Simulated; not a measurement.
Geometry relaxation, with input and output: Al

Al (1 atom in the cell), computed with DFT PBE, scalar-relativistic, plane waves, PAW, no spin polarisation.

The structure derives from an entry of the Crystallography Open Database. It belongs to a series of runs on one base structure; here: cell and atoms relaxed tightly for response. Figures and captions count atoms from 1; the log counts them from 0 in places.

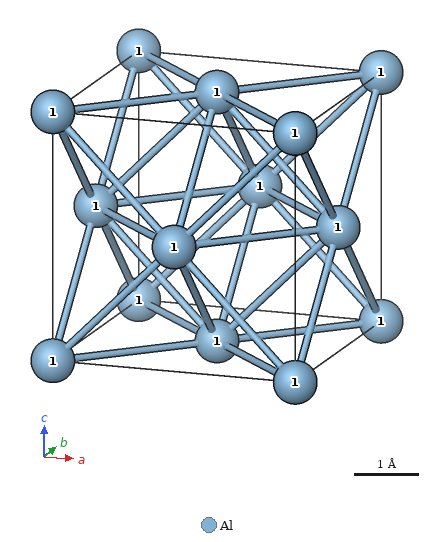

Fig. 1: The input geometry (ball-and-stick view of the cell 4 times as large as that of the calculation, set on its symmetry axes, seen slightly off an axis; atoms are numbered from 1 in the order of the input).

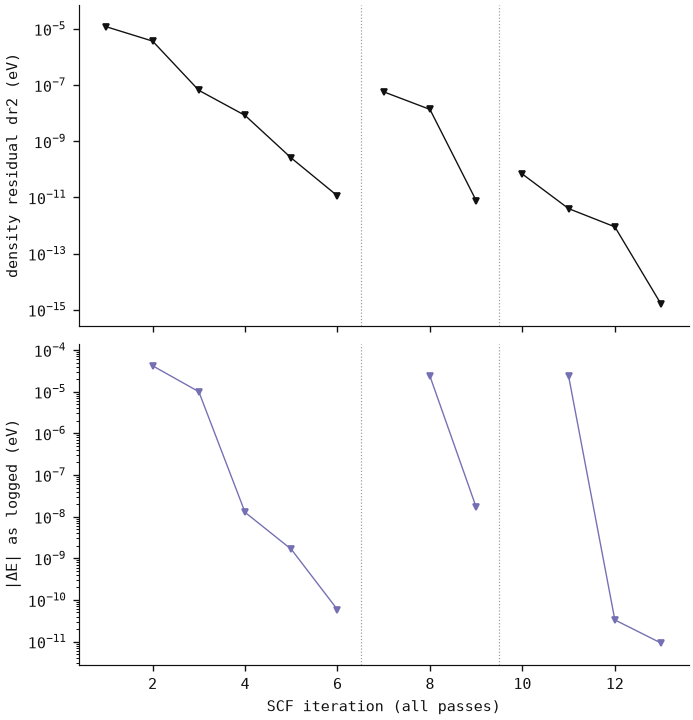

Fig. 2: Convergence of the self-consistent field: density residual dr2 and size of the energy change against the SCF iteration. The dotted lines part the SCF passes of the relaxation: geometry steps, rejected trials and re-solves on a re-selected basis. The passes take 6, 3 and 4 iterations.

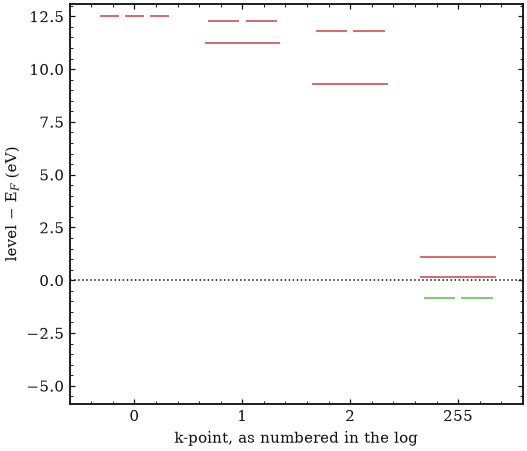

Fig. 3: Kohn–Sham levels near the Fermi level (dotted) at the few k-points that the log prints; levels within 0.02 eV of each other stand side by side. The system is metallic on the full mesh.

The input and output of the run follow.

Input
```yaml
crystal:
  lattice:
    - [0.0, 2.0207284191, 2.0207284191]
    - [2.0207284191, 0.0, 2.0207284191]
    - [2.0207284191, 2.0207284191, 0.0]
  atoms:
    - { symbol: Al, position: [0.0, 0.0, 0.0] }
basis:
  ecutwfc: 420
kpoints:
  mp_grid: { grid: [20, 20, 20] }
hamiltonian:
  xc: pbe
scf:
  occupations: { method: fermi_dirac, width: 0.15 }
output:
  forces: true
  stress: true
  eigenvalues: true
relax:
  adjacent_minimum: "off"
  f_tol: 0.001
  max_steps: 60
  cell: { stress_tol: 0.01 }
```

Launched with:
```bash
dft run input.yaml --threads 1 --pin off --max-ram 3072MiB --backend cpu --events-out ev --progress --plain --runs-dir out
```

Output
```
Engine: dft, x86_64-unknown-linux-gnu
Pseudopotentials: kind: paw
Pseudopotential: Al, paw, valence charge 3, recommended cutoff 420 eV (normal), Al.paw
Functional definition: PBE
  parameter kappa = 0.804
  parameter beta = 0.06672455060314922
  exchange = pbe_x(kappa = kappa, mu = beta*pi^2/3)
  correlation = pbe_c(beta = beta)
Crystal: 1 atoms, lattice volume = 16.503 Å³
Basis set: ecut = 420 eV, 331 PW (Γ), exchange–correlation on 40×40×40 points (8 copies of the dense FFT grid, shifted against one another)
Bands: 6, of which v1, the nominal top of the filled ones, is band 2 counted from 1 (1 counted from 0)
Symmetry: 48 space group operations
Space group: Fm-3m (ITA 225), of the structure as read, at distance tolerance 2.5e-5 Å
k-points: 256 of 8000
Non-local potential: Al, projectors of the file, l = 0: 2, l = 1: 2, l = 2: 1
PAW form: soft (Blöchl's): semilocal exchange-correlation on the pseudo side does not see the compensation charge
PAW one-centre angular grid: Al, 110 points (default); XC on 64 Gauss nodes
Initial density: superposition of atomic densities (neutral atoms: chi_scale 0, normalization atom), corrected by the library's trained network
Initial wavefunctions: pseudopotential atomic-orbital guess
Functional: x = pbe(κ = 0.804, μ = 0.2195149727645171), c = pbe(β = 0.06672455060314922)
SCF iter   1: F=—  HF=-537.517343 eV  |F-HF|=—  |Δ(HF+E_count)|=         —  Δρ=4.73e-4  dr2=1.19e-5  ethr=1.77e-3  ⟨swp⟩=4.7  Hψ=12778  notcnv=0
preconditioner: auto → none  [metal: Δε(μ)=0.032 eV  Ē_g=13.201 eV  σ=0.150 eV  W_gap=0.05  n_scr=0 (ndim 8)  ℏωp=15.8 eV  f_vac=0.000  D(μ)=0.41/eV (n_scr^D=0)]
SCF iter   2: F=—  HF=-537.517385 eV  |F-HF|=—  |Δ(HF+E_count)|=   4.19e-5  Δρ=2.48e-4  dr2=3.68e-6  ethr=3.96e-7  ⟨swp⟩=2.0  Hψ=3935  notcnv=0
iter 3 did not close the SCF: its close was put off for the readings that it lacked (scf_convergence_deferred on its scf_iter line)
SCF iter   3: F=-537.517395 eV  HF=-537.517395 eV  |F-HF|=1.53e-8  |Δ(HF+E_count)|=   1.00e-5  Δρ=1.89e-5  dr2=6.50e-8  ethr=1.23e-7  ⟨swp⟩=1.9  Hψ=1827  notcnv=0
iter 4 did not close the SCF: its close was put off for the readings that it lacked (scf_convergence_deferred on its scf_iter line)
SCF iter   4: F=-537.517395 eV  HF=-537.517395 eV  |F-HF|=1.89e-9  |Δ(HF+E_count)|=   1.27e-8  Δρ=6.87e-6  dr2=8.32e-9  ethr=2.17e-9  ⟨swp⟩=1.0  Hψ=1491  notcnv=0
iter 5 did not close the SCF: its close was put off for the readings that it lacked (scf_convergence_deferred on its scf_iter line)
SCF iter   5: F=-537.517395 eV  HF=-537.517395 eV  |F-HF|=7.06e-11  |Δ(HF+E_count)|=   1.65e-9  Δρ=1.14e-6  dr2=2.53e-10  ethr=2.77e-10  ⟨swp⟩=1.0  Hψ=1491  notcnv=0
SCF iter   6: F=-537.517395 eV  HF=-537.517395 eV  |F-HF|=3.30e-12  |Δ(HF+E_count)|=  5.85e-11  Δρ=2.42e-7  dr2=1.13e-11  ethr=8.43e-12  ⟨swp⟩=1.5  Hψ=4400  notcnv=0
SCF 1 converged in 6 iterations: F = -537.517395 eV  dr2 = 1.13e-11
  greatest PAW one-centre occupation: 0.446 electrons in one spin orbital (limit 2), on the Al atom at site 0 (counted from 0), in its partial waves of l = 0
relax step   1: F+E_penalty+E_count = -537.51739500 eV  Δ(F+E_penalty+E_count) = +0.000e0 eV  max|allowed force component| = 0.000e0 eV/Å  Δτ_max = 0.0000 Å  P = +0.049 GPa  Ω = 16.503 Å³  (6 SCF iters, dr2 threshold 1.00e-7 eV, accepted)
Crystal: 1 atoms, lattice volume = 16.514 Å³
Initial density: handed on by an earlier stage of this run
Initial wavefunctions: those handed on with the density
iter 1 solved again at ethr=1.75e-9 eV; its pass at ethr=3.10e-3 eV (dr2=5.24e-8 eV) is discarded
SCF iter   1: F=—  HF=-537.517368 eV  |F-HF|=—  |Δ(HF+E_count)|=         —  Δρ=1.86e-5  dr2=5.74e-8  ethr=1.75e-9  ⟨swp⟩=2.6  Hψ=14313  notcnv=0
preconditioner: auto → none  [metal: Δε(μ)=0.032 eV  Ē_g=13.194 eV  σ=0.150 eV  W_gap=0.05  n_scr=0 (ndim 8)  ℏωp=15.8 eV  f_vac=0.000  D(μ)=0.41/eV (n_scr^D=0)]
SCF iter   2: F=—  HF=-537.517391 eV  |F-HF|=—  |Δ(HF+E_count)|=   2.36e-5  Δρ=9.02e-6  dr2=1.36e-8  ethr=1.75e-9  ⟨swp⟩=1.9  Hψ=1875  notcnv=0
SCF iter   3: F=-537.517391 eV  HF=-537.517391 eV  |F-HF|=1.11e-11  |Δ(HF+E_count)|=   1.69e-8  Δρ=3.33e-7  dr2=7.70e-12  ethr=1.97e-10  ⟨swp⟩=3.1  Hψ=3152  notcnv=0
SCF 2 converged in 3 iterations: F = -537.517391 eV  dr2 = 7.70e-12
relax step   2: F+E_penalty+E_count = -537.51739130 eV  Δ(F+E_penalty+E_count) = +3.694e-6 eV  max|allowed force component| = 0.000e0 eV/Å  Δτ_max = 0.0000 Å  P = -0.006 GPa  Ω = 16.514 Å³  energy of the carried Pulay correction = -5.230e-6 eV  (3 SCF iters, dr2 threshold 5.90e-9 eV, accepted)
Initial wavefunctions: pseudopotential atomic-orbital guess (no wavefunctions were taken with the density)
iter 1 solved again at ethr=4.72e-9 eV; its pass at ethr=3.10e-3 eV (dr2=1.42e-7 eV) is discarded
SCF iter   1: F=—  HF=-537.517376 eV  |F-HF|=—  |Δ(HF+E_count)|=         —  Δρ=1.39e-6  dr2=6.77e-11  ethr=4.72e-9  ⟨swp⟩=3.1  Hψ=17679  notcnv=0
SCF iter   2: F=—  HF=-537.517400 eV  |F-HF|=—  |Δ(HF+E_count)|=   2.36e-5  Δρ=4.84e-7  dr2=3.99e-12  ethr=2.26e-12  ⟨swp⟩=2.0  Hψ=1992  notcnv=0
SCF iter   3: F=—  HF=-537.517400 eV  |F-HF|=—  |Δ(HF+E_count)|=  3.32e-11  Δρ=2.27e-7  dr2=8.96e-13  ethr=1.00e-12  ⟨swp⟩=4.8  Hψ=5602  notcnv=0
SCF iter   4: F=-537.517400 eV  HF=-537.517400 eV  |F-HF|=0.00e0  |Δ(HF+E_count)|=  9.21e-12  Δρ=3.70e-9  dr2=1.59e-15  ethr=1.00e-12  ⟨swp⟩=4.0  Hψ=3525  notcnv=0
SCF 3 converged in 4 iterations: F = -537.517400 eV  dr2 = 1.59e-15
relax step   3: F+E_penalty+E_count = -537.51739952 eV  Δ(F+E_penalty+E_count) = -8.221e-6 eV  max|allowed force component| = 0.000e0 eV/Å  Δτ_max = 0.0000 Å  P = -0.005 GPa  Ω = 16.514 Å³  stress off target by 5.46e-3 GPa  SCF on the basis re-selected at this cell (its energy is not comparable with the rows above)  (4 SCF iters)
basis re-selected at this cell: Δ(F+E_penalty+E_count) = -8.221e-6 eV, ΔP = +0.001 GPa vs the last step (what re-selecting the basis moved, of the pressure what is left beyond the Pulay correction that the steps carried, after the strain that the cell walked since its last selection, with what the two solves' SCF thresholds leave and, on support functions, any second-order correction that the steps lacked; it is no measure of the basis error at this ecutwfc). This SCF's stress stands 5.46e-3 GPa from its target on what of the cell is left free (relax.cell.stress_tol is 1.00e-2 GPa) and its largest allowed force component is 0.00e0 eV/Å (relax.f_tol is 1.00e-3 eV/Å): within both
SCF converged after 4 iterations
Free energy (F): -537.517400 eV
Harris-Foulkes:  -537.517400 eV  (|F-HF|=0.00e0)
Internal energy: -537.487125 eV  (E = F + TS)
E sigma→0 (E₀):  -537.502262 eV
Entropy (-TS):   -0.030275 eV (-30.275 meV/atom)
Fermi energy:    7.952900 eV
--- Per-component energies (eV) ---
  E_band       = 10.563158
  E_kinetic    = 22.764068
  E_local      = 9.884772  (includes V_loc(G=0)·N_el)
  E_nonlocal   = 10.313041
  E_hartree    = 0.103050
  E_xc         = -39.724725
  E_vxc        = -28.947722  (∫ρ·V_xc dr)
  E_paw        = -467.333479  (= ΣΔE_a)
  E_vpaw       = -3.657099  (= ΣTr[D̂ρ^β])
  E_aug_tail   = -0.000002  (compensation charges beyond the density's cutoff)
  E_ewald      = -73.493848
  E_smearing   = -0.030275  (= −TS)
  E_closure    = 0.000000  (closes the sum)
  Σ components = -537.517400   (vs F -537.517400, Δ=0.00e0)
--- Forces (eV/Å), atoms counted from 1 ---
  atom   1  Al    -0.00000000    -0.00000000     0.00000000
  max |Σ_I F_I| component: 2.05e-33 eV/Å
--- Stress (GPa, compression-positive) ---
       -0.005461       0.000000       0.000000
        0.000000      -0.005461      -0.000000
        0.000000       0.000000      -0.005461
  P = ⅓ Tr σ = -0.0055 GPa (-0.055 kbar)
--- Band table (eV; the first three rows and the last of 256) ---
  k-point 0: bands = ["-3.1861", "20.4521", "20.4521", "20.4521", "22.0394", "22.0394"]
  k-point 1: bands = ["-3.1182", "19.1876", "20.2075", "20.2075", "22.3885", "22.3885"]
  k-point 2: bands = ["-2.9147", "17.2275", "19.7666", "19.7666", "22.6788", "23.1260"]
  k-point 255: bands = ["7.0907", "7.0907", "8.1017", "9.0385", "23.6764", "23.6764"]
--- Relaxed structure (2 steps of the walk, 2 accepted, 1 SCFs on fresh bases) ---
  F+E_penalty+E_count = -537.51739952 eV   max|allowed force component| = 0.000e0 eV/Å   (the final SCF, on the basis selected at the relaxed cell)
  cell:  # Å, volume = 16.5142 Å³
    - [1.2271934839969482e-34, 2.0212014613161573, 2.0212014613161573]
    - [2.0212014613161573, 1.146458707401508e-34, 2.0212014613161573]
    - [2.0212014613161573, 2.0212014613161573, 3.355033782402199e-35]
  atoms:
    - { symbol: Al, position: [0.0, 0.0, 0.0] }
```

Trajectory as extended XYZ (Å, eV, eV/Å), 3 frames, from step=1 to step=3
```
1
Lattice="0.0000 2.0207 2.0207 2.0207 0.0000 2.0207 2.0207 2.0207 0.0000" Properties=species:S:1:pos:R:3:forces:R:3 step=1 energy=-537.51739 pressure_GPa=0.05
Al    0.0000    0.0000    0.0000    0.0000   0.0000   0.0000
1
Lattice="0.0000 2.0212 2.0212 2.0212 0.0000 2.0212 2.0212 2.0212 0.0000" Properties=species:S:1:pos:R:3:forces:R:3 step=2 energy=-537.51739 pressure_GPa=-0.01
Al    0.0000    0.0000    0.0000    0.0000   0.0000   0.0000
1
Lattice="0.0000 2.0212 2.0212 2.0212 0.0000 2.0212 2.0212 2.0212 0.0000" Properties=species:S:1:pos:R:3:forces:R:3 step=3 energy=-537.51740 pressure_GPa=-0.01
Al    0.0000    0.0000    0.0000    0.0000   0.0000   0.0000
```

Summary

```csv
quantity,value
outcome,converged
space group (tolerance 0.01 Å),Fm-3m (225)
electrons treated,3
free energy,−537.5174 eV
Fermi energy,7.953 eV
gap on the k-point mesh,none (metallic)
pressure,−0.01 GPa
final volume,16.51 Å³
largest force (length of the vector) at the end,under 0.001 eV/Å
final cell,"a = 2.858 Å, b = 2.858 Å, c = 2.858 Å, α = 60.00°, β = 60.00°, γ = 60.00°"
hardware,"1 thread of Intel Xeon (Granite Rapids), 192 GiB of memory available, shared host"
wall time,2.9 s
peak memory,0.36 GiB
```

Remarks

Results for this metal are sensitive to the k-point mesh.
